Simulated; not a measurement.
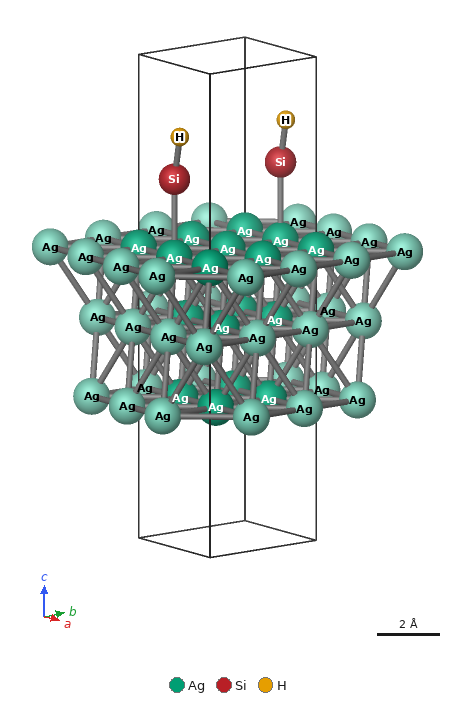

*The starting structure (ball-and-stick view of the cell of the calculation, with the vacuum cut short, seen slightly off an axis; neighbours outside the cell are drawn fainter). An atom can appear more than once, as a periodic image.*

Near neighbours in the periodic cell (some may lie outside the picture): Ag has 9 Ag at 2.88 to 2.90 Å; Ag has 12 Ag at 2.88 to 2.90 Å; Ag has 9 Ag at 2.88 to 2.90 Å and 1 Si at 2.56 Å; Si has 1 Ag at 2.56 Å and 1 H at 1.51 Å; H has 1 Si at 1.51 Å.

# Geometry relaxation of Ag₁₂SiH (part 1 of 3)

System: Ag₁₂SiH (slab, 14 atoms in the cell).
Method: DFT PBE+D3(BJ), scalar-relativistic, plane waves, PAW, no spin polarisation.

The structure derives from an entry of the Crystallography Open Database. The input holds or restrains some coordinates. Forces given for the steps count only the free coordinates. It belongs to a series of runs on one base structure; here: SiH put at a top Ag site.

The input
```yaml
crystal:
  lattice:
    - [5.7606628207, 0.0, 0.0]
    - [-2.8803314104, 4.9888803454, 0.0]
    - [0.0, 0.0, 25.133561497]
  atoms:
    - { symbol: Ag, position: [0.3333333333, 0.1666666667, 0.3381932163] }
    - { symbol: Ag, position: [0.3333333333, 0.6666666667, 0.3381932163] }
    - { symbol: Ag, position: [0.8333333333, 0.1666666667, 0.3381932163] }
    - { symbol: Ag, position: [0.8333333333, 0.6666666667, 0.3381932163] }
    - { symbol: Ag, position: [0.6666666667, 0.3333333333, 0.4325508176] }
    - { symbol: Ag, position: [0.6666666667, 0.8333333333, 0.4325508176] }
    - { symbol: Ag, position: [0.1666666667, 0.3333333333, 0.4325508176] }
    - { symbol: Ag, position: [0.1666666667, 0.8333333333, 0.4325508176] }
    - { symbol: Ag, position: [0.0, 0.5, 0.5269539301] }
    - { symbol: Ag, position: [0.0, 0.0, 0.5269539301] }
    - { symbol: Ag, position: [0.5, 0.5, 0.5269539301] }
    - { symbol: Ag, position: [0.5, 0.0, 0.5269539301] }
    - { symbol: Si, position: [0.5, 0.0, 0.6288097694] }
    - { symbol: H, position: [0.5837701394, -0.0057635754, 0.6857058046] }
basis:
  ecutwfc: 420
kpoints:
  mp_grid: { grid: [6, 6, 1] }
hamiltonian:
  xc: pbe
  dispersion: d3bj
scf:
  occupations: { method: gaussian, width: 0.1 }
output:
  forces: true
  eigenvalues: true
  write_density: true
  write_potential: true
  elf: true
  volumetric_format: npy
relax:
  adjacent_minimum: "off"
  f_tol: 0.03
  max_steps: 70
  constraints: [{ sites: [0, 1, 2, 3] }]
efield:
  axis: 3
  dipole_correction: true
  ramp_width: 0.04
```

Hardware: 4 threads of Intel Xeon (Granite Rapids), 32 GiB of memory available, shared host.

Command:
```bash
dft run input.yaml --threads 4 --pin off --max-ram 10240MiB --backend cpu --events-out ev --progress --plain --runs-dir out
```

What the program printed
```
Engine: dft, x86_64-unknown-linux-gnu
Pseudopotentials: kind: paw
Pseudopotential: Ag, paw, valence charge 19, recommended cutoff 420 eV (normal), Ag.paw
Pseudopotential: Si, paw, valence charge 4, recommended cutoff 420 eV (normal), Si.paw
Pseudopotential: H, paw, valence charge 1, recommended cutoff 420 eV (normal), H.paw
Functional definition: PBE
  parameter kappa = 0.804
  parameter beta = 0.06672455060314922
  exchange = pbe_x(kappa = kappa, mu = beta*pi^2/3)
  correlation = pbe_c(beta = beta)
Crystal: 14 atoms, lattice volume = 722.320 Å³
Basis set: ecut = 420 eV, 14123 PW (Γ), exchange–correlation on 80×80×360 points (8 copies of the dense FFT grid, shifted against one another)
Bands: 140, of which v1, the nominal top of the filled ones, is band 117 counted from 1 (116 counted from 0)
Symmetry: 1 space group operations
Space group: P1 (ITA 1), of the structure as read, at distance tolerance 9.0e-5 Å
k-points: 20 of 36 (time reversal used)
Non-local potential: Ag, projectors of the file, l = 0: 3, l = 1: 2, l = 2: 2, l = 3: 1
Non-local potential: Si, projectors of the file, l = 0: 2, l = 1: 2, l = 2: 2
Non-local potential: H, projectors of the file, l = 0: 2, l = 1: 1
PAW form: soft (Blöchl's): semilocal exchange-correlation on the pseudo side does not see the compensation charge
PAW one-centre angular grid: Ag, 590 points (default); XC on 64 Gauss nodes
PAW one-centre angular grid: Si, 110 points (default); XC on 64 Gauss nodes
PAW one-centre angular grid: H, 110 points (default); XC on 64 Gauss nodes
Initial density: superposition of atomic densities (neutral atoms: chi_scale 0, normalization atom), corrected by the library's trained network
Initial wavefunctions: pseudopotential atomic-orbital guess
Functional: x = pbe(κ = 0.804, μ = 0.2195149727645171), c = pbe(β = 0.06672455060314922)
SCF iter   1: F=—  HF=-91738.505062 eV  |F-HF|=—  |Δ(HF+E_count)|=         —  Δρ=4.55e-3  dr2=4.05e0  ethr=1.77e-3  p=0.063 e·Å  D=1.58e-2 V/Å  ΔV_dip=-0.40 eV  dr2_dipole=1.70e0  V_vac-E_F(+/−)=4.24/4.64 eV  ⟨swp⟩=6.8  Hψ=11335  notcnv=0  defer=164
efield: sawtooth ramp at fractional position 0.9919 (placed from the atoms, in the widest stretch of the axis that holds none; the zero of the levels goes with the place), width 0.0400; the density the first Hamiltonian is built on has a dipole p = 0.063 e·Å; the dipole correction subtracts the counter field D = 1.58e-2 V/Å, which shifts the + side's vacuum level by -0.40 eV against the − side's; the planar-averaged density in the ramp window peaks in size at 3.6e-6 e/Å³
preconditioner: auto → LDOS  [metal: Δε(μ)=0.054 eV  Ē_g=8.316 eV  σ=0.100 eV  W_gap=0.28  n_scr=138 (ndim 8)  ℏωp=16.2 eV  f_vac=0.621  D(μ)=5.73/eV (n_scr^D=8)  β→1.0]
SCF iter   2: F=—  HF=-91738.479284 eV  |F-HF|=—  |Δ(HF+E_count)|=   2.58e-2  Δρ=3.55e-3  dr2=1.57e0  ethr=1.74e-3  p=0.008 e·Å  D=2.08e-3 V/Å  ΔV_dip=-0.05 eV  dr2_dipole=5.44e-1  V_vac-E_F(+/−)=4.55/4.60 eV  ⟨swp⟩=1.6  Hψ=3236  notcnv=0  defer=289
SCF iter   3: F=—  HF=-91738.414136 eV  |F-HF|=—  |Δ(HF+E_count)|=   6.51e-2  Δρ=8.13e-4  dr2=2.79e-2  ethr=6.73e-4  p=0.034 e·Å  D=8.58e-3 V/Å  ΔV_dip=-0.22 eV  dr2_dipole=6.00e-4  V_vac-E_F(+/−)=4.42/4.63 eV  ⟨swp⟩=1.5  Hψ=2801  notcnv=0  defer=292
SCF iter   4: F=—  HF=-91738.413850 eV  |F-HF|=—  |Δ(HF+E_count)|=   2.86e-4  Δρ=4.11e-4  dr2=5.00e-3  ethr=1.20e-5  p=0.041 e·Å  D=1.02e-2 V/Å  ΔV_dip=-0.26 eV  dr2_dipole=1.46e-3  V_vac-E_F(+/−)=4.37/4.63 eV  ⟨swp⟩=2.0  Hψ=4280  notcnv=0  defer=278
SCF iter   5: F=—  HF=-91738.413902 eV  |F-HF|=—  |Δ(HF+E_count)|=   5.16e-5  Δρ=4.16e-4  dr2=1.61e-3  ethr=2.14e-6  p=0.041 e·Å  D=1.02e-2 V/Å  ΔV_dip=-0.26 eV  dr2_dipole=1.28e-4  V_vac-E_F(+/−)=4.37/4.63 eV  ⟨swp⟩=2.0  Hψ=3837  notcnv=0  defer=278
SCF iter   6: F=—  HF=-91738.413608 eV  |F-HF|=—  |Δ(HF+E_count)|=   2.93e-4  Δρ=7.82e-5  dr2=1.73e-4  ethr=6.92e-7  p=0.041 e·Å  D=1.01e-2 V/Å  ΔV_dip=-0.26 eV  dr2_dipole=3.29e-7  V_vac-E_F(+/−)=4.37/4.63 eV  ⟨swp⟩=2.0  Hψ=3810  notcnv=0  defer=278
SCF iter   7: F=—  HF=-91738.413595 eV  |F-HF|=—  |Δ(HF+E_count)|=   1.35e-5  Δρ=4.09e-5  dr2=2.51e-5  ethr=7.42e-8  p=0.040 e·Å  D=1.01e-2 V/Å  ΔV_dip=-0.25 eV  dr2_dipole=6.15e-6  V_vac-E_F(+/−)=4.37/4.63 eV  ⟨swp⟩=2.0  Hψ=3857  notcnv=0  defer=278
SCF iter   8: F=-91738.413591 eV  HF=-91738.413594 eV  |F-HF|=3.18e-6  |Δ(HF+E_count)|=   1.06e-6  Δρ=1.07e-5  dr2=3.28e-6  ethr=9.66e-9  p=0.040 e·Å  D=1.01e-2 V/Å  ΔV_dip=-0.25 eV  dr2_dipole=1.17e-6  V_vac-E_F(+/−)=4.37/4.63 eV  ⟨swp⟩=24.7  Hψ=27357  notcnv=0
SCF 1 converged in 8 iterations: F = -91738.413591 eV  dr2 = 3.28e-6
  Residual-converged pass: ⟨swp⟩=1.0  Hψ=2880  notcnv=0  max |occ|·‖R‖ = 7.0e-9 eV (tolerance 1.0e-8 eV)  dr2=3.28e-6  dr2_onsite=5.24e-8  max |Δocc| = 5.3e-11
  greatest PAW one-centre occupation: 1.000 electrons in one spin orbital (limit 2), on the Ag atom at site 11 (counted from 0), in its partial waves of l = 0
relax step   1: F+E_penalty+E_count = -91738.41359056 eV  Δ(F+E_penalty+E_count) = +0.000e0 eV  max|allowed force component| = 1.847e0 eV/Å  Δτ_max = 0.0000 Å  (8 SCF iters, dr2 threshold 2.25e-5 eV, accepted)
Initial density: handed on by an earlier stage of this run
Initial wavefunctions: those handed on with the density
iter 1 solved again at ethr=9.01e-5 eV; its pass at ethr=3.10e-3 eV (dr2=2.10e-1 eV) is discarded
SCF iter   1: F=—  HF=-91738.803784 eV  |F-HF|=—  |Δ(HF+E_count)|=         —  Δρ=5.49e-3  dr2=2.10e-1  ethr=9.01e-5  p=0.040 e·Å  D=1.01e-2 V/Å  ΔV_dip=-0.25 eV  dr2_dipole=8.30e-3  V_vac-E_F(+/−)=4.35/4.61 eV  ⟨swp⟩=2.0  Hψ=10295  notcnv=0  defer=323
efield: sawtooth ramp at fractional position 0.9919 (handed on by an earlier solve), width 0.0400; the density the first Hamiltonian is built on has a dipole p = 0.040 e·Å; the dipole correction subtracts the counter field D = 1.01e-2 V/Å, which shifts the + side's vacuum level by -0.25 eV against the − side's; the planar-averaged density in the ramp window peaks in size at 8.7e-7 e/Å³
preconditioner: auto → LDOS  [metal: Δε(μ)=0.023 eV  Ē_g=8.429 eV  σ=0.100 eV  W_gap=0.13  n_scr=138 (ndim 8)  ℏωp=16.2 eV  f_vac=0.622  D(μ)=5.54/eV (n_scr^D=8)  β→1.0]
SCF iter   2: F=—  HF=-91738.772441 eV  |F-HF|=—  |Δ(HF+E_count)|=   3.13e-2  Δρ=2.13e-3  dr2=1.02e-1  ethr=9.01e-5  p=0.037 e·Å  D=9.39e-3 V/Å  ΔV_dip=-0.24 eV  dr2_dipole=2.01e-2  V_vac-E_F(+/−)=4.36/4.59 eV  ⟨swp⟩=2.0  Hψ=4714  notcnv=0  defer=323
SCF iter   3: F=—  HF=-91738.760695 eV  |F-HF|=—  |Δ(HF+E_count)|=   1.17e-2  Δρ=6.22e-4  dr2=3.33e-3  ethr=4.37e-5  p=0.034 e·Å  D=8.63e-3 V/Å  ΔV_dip=-0.22 eV  dr2_dipole=1.56e-4  V_vac-E_F(+/−)=4.38/4.60 eV  ⟨swp⟩=2.0  Hψ=5022  notcnv=0  defer=323
SCF iter   4: F=—  HF=-91738.760555 eV  |F-HF|=—  |Δ(HF+E_count)|=   1.40e-4  Δρ=2.81e-4  dr2=8.83e-4  ethr=1.43e-6  p=0.034 e·Å  D=8.63e-3 V/Å  ΔV_dip=-0.22 eV  dr2_dipole=4.08e-5  V_vac-E_F(+/−)=4.39/4.60 eV  ⟨swp⟩=2.9  Hψ=5417  notcnv=0  defer=323
SCF iter   5: F=—  HF=-91738.760433 eV  |F-HF|=—  |Δ(HF+E_count)|=   1.22e-4  Δρ=1.11e-4  dr2=8.55e-5  ethr=3.79e-7  p=0.034 e·Å  D=8.46e-3 V/Å  ΔV_dip=-0.21 eV  dr2_dipole=2.92e-7  V_vac-E_F(+/−)=4.39/4.60 eV  ⟨swp⟩=2.0  Hψ=4570  notcnv=0  defer=323
SCF iter   6: F=-91738.760418 eV  HF=-91738.760418 eV  |F-HF|=1.45e-7  |Δ(HF+E_count)|=   1.44e-5  Δρ=2.92e-5  dr2=7.73e-6  ethr=3.67e-8  p=0.034 e·Å  D=8.41e-3 V/Å  ΔV_dip=-0.21 eV  dr2_dipole=4.80e-7  V_vac-E_F(+/−)=4.39/4.60 eV  ⟨swp⟩=23.7  Hψ=31150  notcnv=0
SCF 2 converged in 6 iterations: F = -91738.760418 eV  dr2 = 7.73e-6
  greatest PAW one-centre occupation: 1.001 electrons in one spin orbital (limit 2), on the Ag atom at site 11 (counted from 0), in its partial waves of l = 0
relax step   2: F+E_penalty+E_count = -91738.76041820 eV  Δ(F+E_penalty+E_count) = -3.468e-1 eV  max|allowed force component| = 8.738e-1 eV/Å  Δτ_max = 0.1944 Å  (6 SCF iters, dr2 threshold 1.00e-4 eV, accepted)
[... from here on the SCF iterations and repeated set-up lines of each step are left out, up to the last step ...]
SCF 3 converged in 6 iterations: F = -91738.957683 eV  dr2 = 4.37e-6
relax step   3: F+E_penalty+E_count = -91738.95768258 eV  Δ(F+E_penalty+E_count) = -1.973e-1 eV  max|allowed force component| = 5.330e-1 eV/Å  Δτ_max = 0.1948 Å  (6 SCF iters, dr2 threshold 4.77e-5 eV, accepted)
SCF 4 converged in 6 iterations: F = -91739.088537 eV  dr2 = 9.79e-6
relax step   4: F+E_penalty+E_count = -91739.08853748 eV  Δ(F+E_penalty+E_count) = -1.309e-1 eV  max|allowed force component| = 2.545e-1 eV/Å  Δτ_max = 0.1950 Å  (6 SCF iters, dr2 threshold 6.36e-5 eV, accepted)
SCF 5 converged in 6 iterations: F = -91739.162931 eV  dr2 = 5.81e-6
relax step   5: F+E_penalty+E_count = -91739.16293148 eV  Δ(F+E_penalty+E_count) = -7.439e-2 eV  max|allowed force component| = 2.712e-1 eV/Å  Δτ_max = 0.2000 Å  (6 SCF iters, dr2 threshold 1.48e-5 eV, accepted)
SCF 6 converged in 6 iterations: F = -91739.250309 eV  dr2 = 6.02e-6
relax step   6: F+E_penalty+E_count = -91739.25030923 eV  Δ(F+E_penalty+E_count) = -8.738e-2 eV  max|allowed force component| = 4.782e-1 eV/Å  Δτ_max = 0.1922 Å  (6 SCF iters, dr2 threshold 1.68e-5 eV, accepted)
SCF 7 converged in 5 iterations: F = -91739.402910 eV  dr2 = 3.37e-5
relax step   7: F+E_penalty+E_count = -91739.40291003 eV  Δ(F+E_penalty+E_count) = -1.526e-1 eV  max|allowed force component| = 5.593e-1 eV/Å  Δτ_max = 0.1939 Å  (5 SCF iters, dr2 threshold 1.00e-4 eV, accepted)
SCF 8 converged in 5 iterations: F = -91739.601798 eV  dr2 = 2.59e-5
relax step   8: F+E_penalty+E_count = -91739.60179765 eV  Δ(F+E_penalty+E_count) = -1.989e-1 eV  max|allowed force component| = 5.462e-1 eV/Å  Δτ_max = 0.1985 Å  (5 SCF iters, dr2 threshold 1.00e-4 eV, accepted)
SCF 9 converged in 5 iterations: F = -91739.719259 eV  dr2 = 2.11e-5
relax step   9: F+E_penalty+E_count = -91739.71925867 eV  Δ(F+E_penalty+E_count) = -1.175e-1 eV  max|allowed force component| = 4.111e-1 eV/Å  Δτ_max = 0.1901 Å  (5 SCF iters, dr2 threshold 1.00e-4 eV, accepted)
SCF 10 converged in 5 iterations: F = -91739.797146 eV  dr2 = 2.49e-5
relax step  10: F+E_penalty+E_count = -91739.79714623 eV  Δ(F+E_penalty+E_count) = -7.789e-2 eV  max|allowed force component| = 1.626e-1 eV/Å  Δτ_max = 0.1921 Å  (5 SCF iters, dr2 threshold 9.57e-5 eV, accepted)
SCF 11 converged in 9 iterations: F = -91739.849199 eV  dr2 = 4.73e-9
relax step  11: F+E_penalty+E_count = -91739.84919853 eV  Δ(F+E_penalty+E_count) = -5.205e-2 eV  max|allowed force component| = 1.237e-1 eV/Å  Δτ_max = 0.1952 Å  (9 SCF iters, dr2 threshold 4.14e-6 eV, accepted)
SCF 12 converged in 8 iterations: F = -91739.883058 eV  dr2 = 2.61e-8
relax step  12: F+E_penalty+E_count = -91739.88305769 eV  Δ(F+E_penalty+E_count) = -3.386e-2 eV  max|allowed force component| = 1.355e-1 eV/Å  Δτ_max = 0.2000 Å  (8 SCF iters, dr2 threshold 2.40e-6 eV, accepted)
SCF 13 converged in 6 iterations: F = -91739.907741 eV  dr2 = 1.68e-6
relax step  13: F+E_penalty+E_count = -91739.90774105 eV  Δ(F+E_penalty+E_count) = -2.468e-2 eV  max|allowed force component| = 8.056e-2 eV/Å  Δτ_max = 0.1918 Å  (6 SCF iters, dr2 threshold 1.06e-5 eV, accepted)
SCF 14 converged in 6 iterations: F = -91739.920630 eV  dr2 = 1.45e-6
relax step  14: F+E_penalty+E_count = -91739.92063005 eV  Δ(F+E_penalty+E_count) = -1.289e-2 eV  max|allowed force component| = 8.058e-2 eV/Å  Δτ_max = 0.1908 Å  (6 SCF iters, dr2 threshold 2.29e-6 eV, accepted)
SCF 15 converged in 8 iterations: F = -91739.925091 eV  dr2 = 4.04e-8
relax step  15: F+E_penalty+E_count = -91739.92509064 eV  Δ(F+E_penalty+E_count) = -4.461e-3 eV  max|allowed force component| = 6.969e-2 eV/Å  Δτ_max = 0.1965 Å  (8 SCF iters, dr2 threshold 2.30e-6 eV, accepted)
SCF 16 converged in 5 iterations: F = -91739.926991 eV  dr2 = 2.52e-6
relax step  16: F+E_penalty+E_count = -91739.92699121 eV  Δ(F+E_penalty+E_count) = -1.901e-3 eV  max|allowed force component| = 2.862e-2 eV/Å  Δτ_max = 0.0360 Å  (5 SCF iters, dr2 threshold 3.63e-6 eV, accepted)
iter 1 solved again at ethr=1.08e-9 eV; its pass at ethr=3.10e-3 eV (dr2=2.52e-6 eV) is discarded
SCF iter   1: F=—  HF=-91739.926959 eV  |F-HF|=—  |Δ(HF+E_count)|=         —  Δρ=1.37e-5  dr2=2.52e-6  ethr=1.08e-9  p=-0.004 e·Å  D=-9.53e-4 V/Å  ΔV_dip=0.02 eV  dr2_dipole=2.61e-7  V_vac-E_F(+/−)=4.49/4.46 eV  ⟨swp⟩=1.0  Hψ=6600  notcnv=0
efield: sawtooth ramp at fractional position 0.9919 (handed on by an earlier solve), width 0.0400; the density the first Hamiltonian is built on has a dipole p = -0.004 e·Å; the dipole correction subtracts the counter field D = -9.53e-4 V/Å, which shifts the + side's vacuum level by +0.02 eV against the − side's; the planar-averaged density in the ramp window peaks in size at 2.3e-7 e/Å³
preconditioner: auto → LDOS  [insulator: Δε(μ)=0.145 eV  Ē_g=8.703 eV  σ=0.100 eV  W_gap=0.69  n_scr=138 (ndim 8)  ℏωp=16.2 eV  f_vac=0.634  D(μ)=2.54/eV (n_scr^D=6)  ε∞_Penn≈4.5  β→1.0]
SCF iter   2: F=—  HF=-91739.926994 eV  |F-HF|=—  |Δ(HF+E_count)|=   3.50e-5  Δρ=1.68e-5  dr2=4.86e-6  ethr=1.08e-9  p=-0.004 e·Å  D=-9.96e-4 V/Å  ΔV_dip=0.03 eV  dr2_dipole=5.42e-7  V_vac-E_F(+/−)=4.49/4.46 eV  ⟨swp⟩=2.0  Hψ=4656  notcnv=0
SCF iter   3: F=-91739.926993 eV  HF=-91739.926993 eV  |F-HF|=6.42e-8  |Δ(HF+E_count)|=   8.43e-7  Δρ=2.97e-6  dr2=9.45e-8  ethr=4.29e-11  p=-0.004 e·Å  D=-9.68e-4 V/Å  ΔV_dip=0.02 eV  dr2_dipole=3.20e-9  V_vac-E_F(+/−)=4.49/4.46 eV  ⟨swp⟩=12.7  Hψ=22686  notcnv=0
SCF 17 converged in 3 iterations: F = -91739.926993 eV  dr2 = 9.45e-8
relax step  17: F+E_penalty+E_count = -91739.92699298 eV  Δ(F+E_penalty+E_count) = -1.771e-6 eV  max|allowed force component| = 2.855e-2 eV/Å  Δτ_max = 0.0000 Å  (3 SCF iters, accepted)
```

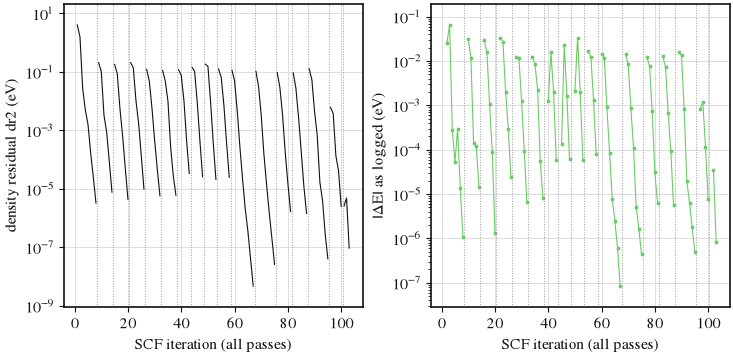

*Convergence of the self-consistent field: density residual dr2 and size of the energy change against the SCF iteration. The dotted lines part the SCF passes of the relaxation: geometry steps, rejected trials and re-solves on a re-selected basis.*

The 17 passes take 3 to 9 iterations each, 103 in all.

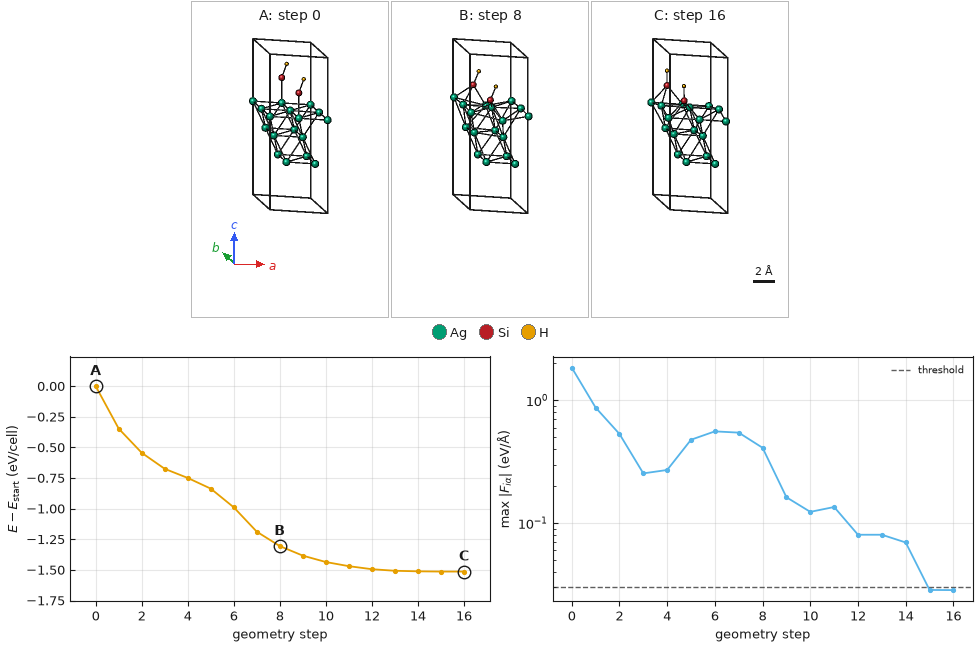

*Frames of the restrained relaxation (ball-and-stick view of the cell of the calculation, with the vacuum cut short, seen slightly off an axis) above the curves, on which the letters mark them (the first geometry is step 0 here and step 1 in the log).*

The PBE+D3(BJ) relaxation behind this (14 atoms in its input) took 10 min (wall time) on 4 threads of Intel Xeon 6975P-C (Granite Rapids). The machine was shared, so the time is rough. The program was a development build.
